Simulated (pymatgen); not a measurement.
# How thermal motion changes the powder pattern of BrF₅

BrF₅, orthorhombic, space group Cmc2₁ (No. 36), a = 6.373 Å, b = 7.185 Å and c = 7.732 Å (computed by DFT). The lines were computed for X-rays of 0.6887 Å by kinematic theory, once with the atoms at rest and then with B factors that average 1.18 Å², 2.35 Å² and 4.70 Å². Each pattern is scaled to its strongest line; the right panel compares each line with its height for atoms at rest, relative to the line at the lowest angle.

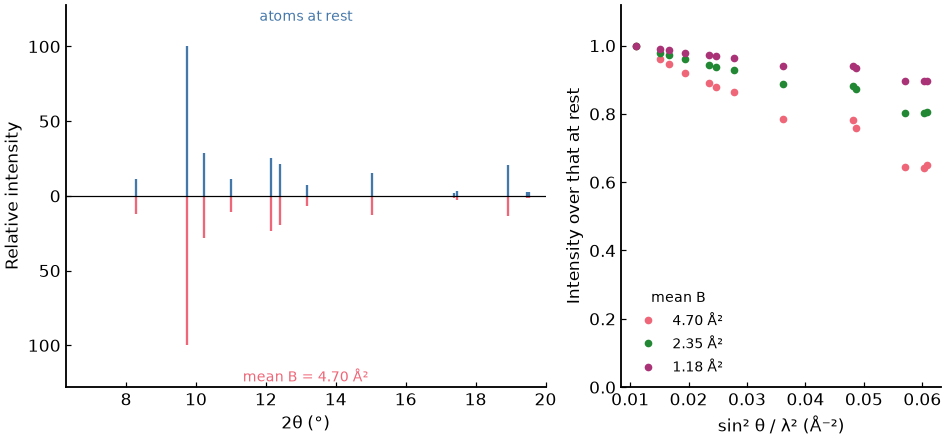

Thermal motion leaves every line where it is and weakens it by exp(−2B sin² θ/λ²), the more the higher the angle. (222) at 19.54°, the line at the highest angle that all runs share, keeps 65 % of its intensity when B averages 4.70 Å², measured against (110) at 8.28°. The formula with that mean B gives 63 %. The run says nothing on whether this crystal structure is the stable one.

Measured cost of the runs behind these results (pymatgen, X-ray powder pattern, BrF5): 4 runs, 1.5 s each, on 1 thread of Arm Neoverse V1, shared host.
